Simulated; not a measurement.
# Where V_C-Sb_C puts its levels in the gap of C (Fd-3m)

Charge states of V_C-Sb_C in C (Fd-3m), set against the band edges. Model: a cell of 128 host atoms with 1 site emptied and Sb put on another atom's site.

Method: place-levels on PBEsol runs: charge-transition levels and formation energies with image-charge correction and potential alignment at the atomic sites; PAW set soft_1.

**What experiment says.**

“Fermi level pinning by defects can explain the large reported carbon 1s binding energy variations in diamond” (2019, arxiv:1902.02958) quotes from earlier work for C, diamond (bulk crystal): band gap (band gap, experimental literature value) 5.5 eV [literature value quoted in passing in the introduction; temperature not stated].

## 1. The structure

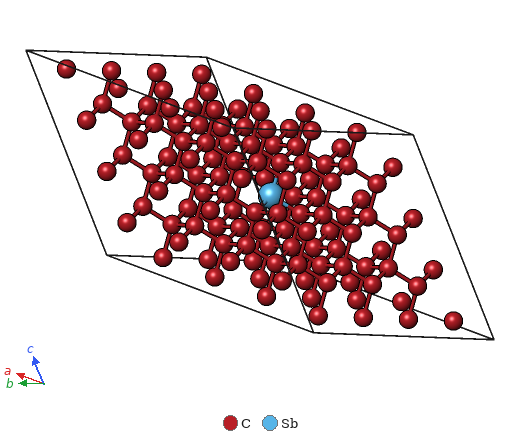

Start, viewed from a free direction; carbon red, antimony blue. Bonds to atoms that aren't drawn are left out.

The cell holds 127 atoms: 126 C and 1 Sb. Cell: a = 10.052 Å, b = 10.052 Å, c = 10.052 Å, α = 60.0°, β = 60.0°, γ = 60.0°. It derives from C (space group Fd-3m). Nearest the centre at fractional (0.406, 0.531, 0.531): Sb54 at 0.77 Å, C53 at 1.94 Å, C55 at 1.94 Å, C85 at 1.94 Å, C84 at 1.94 Å, C78 at 1.94 Å, C61 at 1.94 Å, C56 at 2.63 Å.

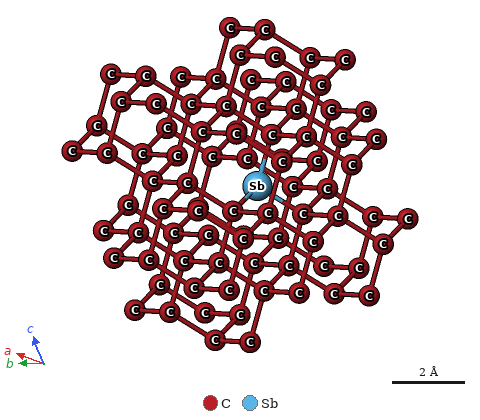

The atoms within 5 Å of the centre.

The host's dielectric constants go in as inputs: 5.87 for the electrons alone, 5.87 with the ions, from a response run on this crystal (DFPT, PBEsol) at that run's own cell.

The cell's shortest repeat is 10.1 Å.

## 2. Charge states

Levels follow from differences of total energies between charge states, each relaxed by itself.

Random displacements of about 0.05 Å break the site symmetry at the start, so that the relaxation can reach a distorted minimum if there is one. Forces are taken at one point at (¼, ¼, ¼). The cell holds 2 electrons more than the neutral one, with a uniform background that keeps it neutral on the whole. The electron count is odd, so at least one spin is unpaired; this run locks the moment at 1 μB.

The sampling was tested on the host first: at the k-points planned (1x1x1 shifted 0.25 0.25 0.25) its energy lies 0.034 eV an atom from the dense-mesh value, so the final energies take a denser sampling.

One state's input; the others differ in charge, spin, start and seed, and in occupations where the table says so.

The input, qm2_M1.relax/input.yaml:

```yaml
crystal:
  lattice:
    - [0.0, 1.77688093, 1.77688093]
    - [1.77688093, 0.0, 1.77688093]
    - [1.77688093, 1.77688093, 0.0]
  atoms:
    - { symbol: C, position: [0.0, 0.0, 0.0] }
    - { symbol: C, position: [0.25, 0.25, 0.25] }
  supercell: [4, 4, 4]
  defects: [{ vacancy: 84 }, { substitution: { at: 53, symbol: Sb } }]
total_charge: -2
basis:
  ecutwfc: 420
  xc_grid: 2
hamiltonian:
  xc: pbesol
  pseudopotentials: { kind: paw, paw: { folder: soft_1 }, xc_functional: pbe }
kpoints:
  mp_grid: { grid: [1, 1, 1], shift: [0.25, 0.25, 0.25] }
magnetization:
  spin_polarized: true
  initial_magnetization: 1
  spin_locking: { lock_magnetization: hard }
scf:
  occupations: { method: fixed }
  max_iter: 80
output:
  forces: true
  charged_corrections:
    epsilon: 5.87
    static_epsilon: 5.87
    defect_position: [0.40625, 0.53125, 0.53125]
relax:
  f_tol: 0.02
  max_steps: 80
  random_displacement: { amplitude: 0.05, seed: 4444 }
checkpoint:
  write: "../qm2_M1.relax.run"
  compress: false
  write_wavefunctions: true
  write_every: 100000
```

Launch:

```bash
> dft run input.yaml --threads 4 --pin off --max-ram 15073MiB --backend cpu --events-out ev --progress --plain --runs-dir out
```

Defect states can disperse in a cell of this size, so the energy is taken again at a 2×2×2 shifted mesh, on the relaxed structure.

The run of this state that the levels use, under PBEsol:

The input, qm2_M1.point/input.yaml:

```yaml
crystal:
  checkpoint: "../qm2_M1.relax.run"
  host: checkpoint
total_charge: -2
basis:
  ecutwfc: 420
  xc_grid: 2
hamiltonian:
  xc: pbesol
  pseudopotentials: { kind: paw, paw: { folder: soft_1 }, xc_functional: pbe }
kpoints:
  mp_grid: { grid: [2, 2, 2], shift: [0.5, 0.5, 0.5] }
magnetization:
  spin_polarized: true
  initial_magnetization: 1
  spin_locking: { lock_magnetization: hard }
scf:
  occupations: { method: fermi_dirac, width: 0.01 }
  max_iter: 80
output:
  forces: true
  eigenvalues: true
  charged_corrections:
    epsilon: 5.87
    static_epsilon: 5.87
    defect_position: [0.40625, 0.53125, 0.53125]
  eigenstates: { localisation: true }
  populations: true
  efg: {}
checkpoint:
  read: "../qm2_M1.relax.run"
  write: "../qm2_M1.point.run"
  compress: false
  write_wavefunctions: false
  write_every: 100000
```

Relaxations under PBEsol at one point at (¼, ¼, ¼); times on 4 threads of Arm Neoverse V2, shared host:

```
charge  moment (μB)  occupations        outcome  steps  largest displacement against the far atoms (Å)     time
    −2            1        fixed      converged     11                                            0.77  4.5 min
    −1            0        fixed      converged      7                                            0.77     88 s
    −1            2        fixed      converged      9                                            0.77  4.5 min
     0            1        fixed      converged      9                                            0.77    5 min
    +1            0        fixed  not converged      -                                               -     55 s
    +1            0  fermi-dirac      converged      9                                            0.77  2.5 min
    +1            2        fixed      converged      8                                            0.77  3.7 min
```

Single points under PBEsol at a 2×2×2 shifted mesh; times on 4 threads of Arm Neoverse V2, shared host:

```
charge  moment (μB)  occupations    outcome     time
    −2            1  fermi-dirac  converged  3.6 min
    −1            0  fermi-dirac  converged  1.7 min
    −1            2  fermi-dirac  converged  4.3 min
     0            1  fermi-dirac  converged  3.9 min
    +1            0  fermi-dirac  converged     71 s
    +1            2  fermi-dirac  converged  3.4 min
```

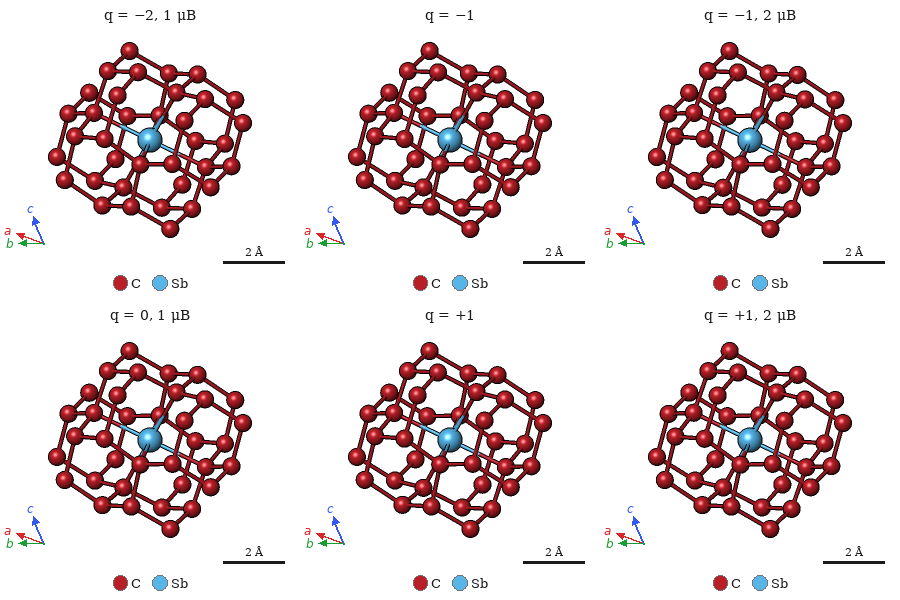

The structures near the centre after relaxation with PBEsol, by charge.

Distances (Å) from the ideal centre to the nearest atoms after relaxation with PBEsol:

```
charge  moment (μB)       1.      2.      3.      4.      5.      6.
    −2            1  Sb 0.01  C 2.06  C 2.06  C 2.07  C 2.07  C 2.07
    −1            0  Sb 0.01  C 2.06  C 2.06  C 2.07  C 2.07  C 2.07
    −1            2  Sb 0.01  C 2.06  C 2.07  C 2.07  C 2.07  C 2.09
     0            1  Sb 0.01  C 2.06  C 2.07  C 2.07  C 2.08  C 2.08
    +1            0  Sb 0.01  C 2.06  C 2.06  C 2.09  C 2.09  C 2.10
    +1            2  Sb 0.01  C 2.08  C 2.08  C 2.08  C 2.08  C 2.09
```

## 3. place-levels, PBEsol

A charged cell interacts with its images and the background, and its potential has another zero than the host's. place-levels removes the first by a point-charge model, screened by the static dielectric constant since the ions have relaxed around the charge, and the second by comparing potentials at atoms far from the defect.

The host is a run of the defect-free crystal in the same cutoffs, grids and k-points, so that basis and sampling errors cancel in part in the differences. The host is run in a cell of 2 atoms on a matching mesh. Its band edges are searched through the zone by a band path, so the gap is smaller than, or equal to, that on the mesh. Chemical potentials are energies per atom of C (diamond) and Sb (A7 rhombohedral), run with the same functional and cutoff. Carbon is taken as diamond, which semilocal functionals can put about 0.1 eV an atom over graphite.

The input, levels.point.yaml:

```yaml
host:
  run: host.point.run
states: [qm2_M1.point.run, qm1.point.run, qm1_M2.point.run, q0_M1.point.run, qp1.point.run, qp1_M2.point.run]
geometry_from:
  qm2_M1.point.run: qm2_M1.relax.run
  qm1.point.run: qm1.relax.run
  qm1_M2.point.run: qm1_M2.relax.run
  q0_M1.point.run: q0_M1.relax.run
  qp1.point.run: qp1.relax_smeared.run
  qp1_M2.point.run: qp1_M2.relax.run
  host.point.run: host.relax.run
chemical_potentials:
  C:
    energy: -246.668769
    dataset: "<sha256 of the dataset>"
  Sb:
    energy: -6408.164209
    dataset: <sha256 of the dataset>
epsilon: 5.87
static_epsilon: 5.87
vertical:
  - { from: qm2_M1.point.run, to: qm2_M1.point_neutral.run }
  - { from: qm1.point.run, to: qm1.point_neutral.run }
  - { from: qm1_M2.point.run, to: qm1_M2.point_neutral.run }
  - { from: qp1.point.run, to: qp1.point_neutral.run }
  - { from: qp1_M2.point.run, to: qp1_M2.point_neutral.run }
```

Launch:

```bash
> dft place-levels levels.point.yaml -- --threads 4 --pin off --max-ram 15073MiB
```

Numbers of over 12 decimals in the logs are rounded to 6 here.

The program printed:

```text
[... repeated set-up lines and file paths are left out, and long positions are rounded to six places ...]
(+1/0) 0.338 eV above the valence edge, 3.681 eV under the conduction edge
(0/-1) 1.395 eV above the valence edge, 2.625 eV under the conduction edge
(-1/-2) 4.038 eV above the valence edge (+5.149 eV without the band-filling correction), in the conduction band
formation energy of charge +1: +9.996 eV with the Fermi level at the valence edge
formation energy of charge 0: +10.334 eV with the Fermi level at the valence edge
formation energy of charge -1: +11.729 eV with the Fermi level at the valence edge
formation energy of charge -2: +15.767 eV with the Fermi level at the valence edge
vertical -2 to 0: no energy, since no alignment is typed
  the change from vertical[0].from (qm2_M1.point.run) to vertical[0].to (qm2_M1.point_neutral.run): by its potential at epsilon 5.87 it stands at 0.405 0.532 0.531, with an rms radius of about 3.7 Å (2.1 2.1 2.1 Å across the planes of the cell's vectors); [...]
vertical -1 to 0: no energy, since no alignment is typed
  the change from vertical[1].from (qm1.point.run) to vertical[1].to (qm1.point_neutral.run): by its potential at epsilon 5.87 it stands at 0.406 0.531 0.532, with an rms radius of about 2.5 Å (1.5 1.4 1.4 Å across the planes of the cell's vectors); [...]
vertical -1 to 0: no energy, since no alignment is typed
  the change from vertical[2].from (qm1_M2.point.run) to vertical[2].to (qm1_M2.point_neutral.run): by its potential at epsilon 5.87 it stands at 0.405 0.545 0.518, with an rms radius of about 5.0 Å (3.0 2.8 2.8 Å across the planes of the cell's vectors); [...]
vertical +1 to 0: no energy, since no alignment is typed
[...]
vertical[1].to (qm1.point_neutral.run): levels filled in part (TS 0.004 eV): its energy is of no whole electron's
  of vertical[1].to (qm1.point_neutral.run): its moments are held at its close (magnetization.spin_locking), by a field of 0.063 eV a Bohr magneton, and its energy and levels are of the state that this holds: a run that lets them go can end lower
  vertical[2].from (qm1_M2.point.run): levels filled in part (TS 0.005 eV): its energy is of no whole electron's
  of vertical[2].from (qm1_M2.point.run): its moments are held at its close (magnetization.spin_locking), by a field of 1.728 eV a Bohr magneton, and its energy and levels are of the state that this holds: a run that lets them go can end lower; [...]
  of vertical[2].to (qm1_M2.point_neutral.run): its moments are held at its close (magnetization.spin_locking), by a field of 0.072 eV a Bohr magneton, and its energy and levels are of the state that this holds: a run that lets them go can end lower
  of vertical[3].from (qp1.point.run): it parts from the run at its places by a charge that spreads by about 1.7 Å along one vector (1.4 Å or more is wide), by its potential at epsilon 5.87, taken for that of held ions (one typed too small widens it), where [...]
  of vertical[3].to (qp1.point_neutral.run): its moments are held at its close (magnetization.spin_locking), by a field of 0.060 eV a Bohr magneton, and its energy and levels are of the state that this holds: a run that lets them go can end lower
  of vertical[4].from (qp1_M2.point.run): its moments are held at its close (magnetization.spin_locking), by a field of 0.111 eV a Bohr magneton, and its energy and levels are of the state that this holds: a run that lets them go can end lower; [...]
  vertical[4].to (qp1_M2.point_neutral.run): levels filled in part (TS 0.004 eV): its energy is of no whole electron's
  of vertical[4].to (qp1_M2.point_neutral.run): its moments are held at its close (magnetization.spin_locking), by a field of 0.075 eV a Bohr magneton, and its energy and levels are of the state that this holds: a run that lets them go can end lower
```

Run time: 0.95 s. Hardware: 4 threads of Arm Neoverse V2, shared host.

Levels between the charges placed, in eV above the valence top:

```
        gap (eV)  (+1/0)  (0/−1)  (−1/−2)
PBEsol      4.02    0.34    1.39     4.04
```

Corrections by state:

```
charge  moment (μB)  image terms and alignment (eV)  band filling (eV)  ε used  over the lowest of its charge, as the program ranks them, band filling apart (eV)
    +1          0.0                           0.579                  -    5.87                                                                              0.000
     0          1.0                           0.000                  -       -                                                                              0.000
    −1          0.0                           0.092                  -    5.87                                                                              0.000
    −2          1.0                           0.682             -1.111    5.87                                                                              0.000
    +1          2.0                           0.591                  -    5.87                                                                              0.055
    −1          2.0                           0.016                  -    5.87                                                                              3.158
```

The charged structures listed were also run neutral, and place-levels reads from each pair, by the potential or the spins, how wide the charge is by which they differ; that can be the carrier of either run.

```
charge  rms radius (Å)  spread where it is widest against the cell (Å)  wide from (Å)  reading
    +1             2.9                                            1.71           1.42     wide
    −1             2.5                                            1.49           1.42     wide
    −2             3.7                                            2.12           1.42     wide
```

The neutral runs of these pairs need not share the spin of the lowest neutral state, and very wide values only mean spread over the cell.

From the program's caveats on the states, each cut to its opening words:

- charge +1: it parts from the run at its places by a charge that spreads by about 1.7 Å along one vector (1.4 Å or more is wide), by its potential at epsilon 5.87, taken [...]
- charge 0 (1 μB): its moments are held at its close (magnetization.spin_locking), by a field of 0.072 eV a Bohr magneton, and its energy and levels are of the state that this [...]
- charge −1, +1 (2 μB): it parts from the run at its places by a charge that spreads by about 1.5 Å along one vector (1.4 Å or more is wide), by its potential at epsilon 5.87, taken [...]
- charge −2 (1 μB): it parts from the run at its places by a charge that spreads by about 2.1 Å along one vector (1.4 Å or more is wide), by its potential at epsilon 5.87, taken [...]
- charge −2 (1 μB): a band-filling correction moves a carrier to the host's band edge, which changes its energy by -1.111 eV
- charge −2 (1 μB): its moments are held at its close (magnetization.spin_locking), by a field of 0.056 eV a Bohr magneton, and its energy and levels are of the state that this [...]
- charge +1 (2 μB): its moments are held at its close (magnetization.spin_locking), by a field of 0.111 eV a Bohr magneton, and its energy and levels are of the state that this [...]
- charge −1 (2 μB): it parts from the run at its places by a charge that spreads by about 3 Å along one vector (1.4 Å or more is wide), by its potential at epsilon 5.87, taken for [...]
- charge −1 (2 μB): its moments are held at its close (magnetization.spin_locking), by a field of 1.728 eV a Bohr magneton, and its energy and levels are of the state that this [...]

Chemical potentials of the elements' reference phases, run alike. Formation energy by charge state (elemental references; gap 4.02 eV):

```
charge  at valence top (eV)  at conduction bottom (eV)  correction included (eV)
    +1                10.00                      14.02                      0.58
     0                10.33                      10.33                      0.00
    −1                11.73                       7.71                      0.09
    −2                15.77                       7.73                     -0.43
```

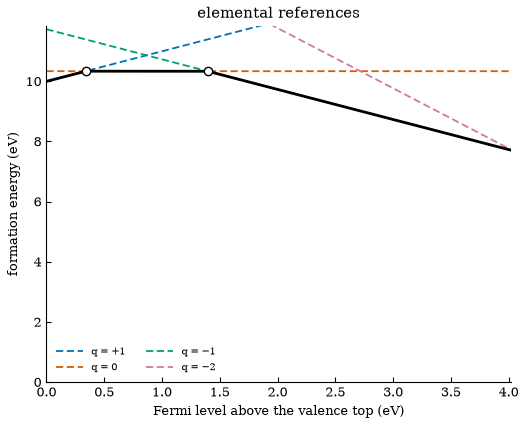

Formation energy against Fermi level; the thick line follows the lowest charge state and circles mark the transition levels.

## 4. Outcome

```
gap of the host                                                             : 4.02 eV (PBEsol)
level (plus 1/0)                                                            : 0.34 eV above the valence top
level (0/minus 1)                                                           : 1.39 eV above the valence top
level (minus 1/minus 2)                                                     : 4.04 eV above the valence top, past the conduction bottom (5.15 eV above the valence top without the band-filling term)
lowest of the charges placed, just above the valence top (0.02 eV)          : +1
lowest of the charges placed, just below the conduction bottom (0.02 eV)    : −1
lowest formation energy at mid-gap of the charges run, elemental references : 9.72 eV
```

In words: Of the charges placed (−2, −1, 0 and +1), the lowest changes at 0.34 eV (+1/0) and 1.39 eV (0/−1) above the valence top, in a gap of 4.02 eV. (+1/0) lies nearer to a band edge than the share of the finite-size correction in it (0.58 eV), and that correction holds for a localised charge alone. Charges above +1 were not placed, so these runs say nothing of levels that involve them. States placed: +1 at 0 μB and 2 μB; 0 at 1 μB; −1 at 0 μB and 2 μB; −2 at 1 μB. Other spin states or structures, where not listed, weren't placed. The program finds carriers beyond a band edge of the host and adds a band-filling term at charge −2 (-1.11 eV); steps to such a charge show no bound level, and a defect level inside a band would be read the same way. Sb is taken at its element; compounds, which aren't counted here, bound the chemical potentials and would shift these formation energies. Limits: PBEsol makes the gap too small and tends to spread out bound carriers; spin–orbit coupling, which can matter with heavy atoms, is left out; force components of up to 0.56 eV/Å remain in a run at the final settings.

Calculation against experiment:

| quantity | measured | PBEsol |
| --- | --- | --- |
| band gap (least gap of the host) (eV) | 5.5 | 4.02 (-1.48 eV) |

Measured values from arxiv:1902.02958 (2019).

Verdict: The band gap is off by -1.48 eV: a clear miss. Local and semilocal functionals usually give gaps below the measured ones. Zero-point and thermal motion shift the measured gap.

[Logs are printed without paths, hosts, clocks, repeated set-up lines and the standing remarks that a program may print on its own settings, such as how far it seeks lower states.]

[Hosts, paths, dates, database ids (printed as entryN), source tags and the programs' standing remarks are cut or masked in the printed files.]

[Where a table of states has a column of steps, it counts the stored structures, which are thinned; the runs took as many ionic steps or more.]

[A defect's name tells the site on which it was built; relaxed atoms can leave that site.]

[For some hosts the program warned that the k-mesh of the response run may be too coarse for force constants and the static dielectric constant; such warnings are not shown here.]
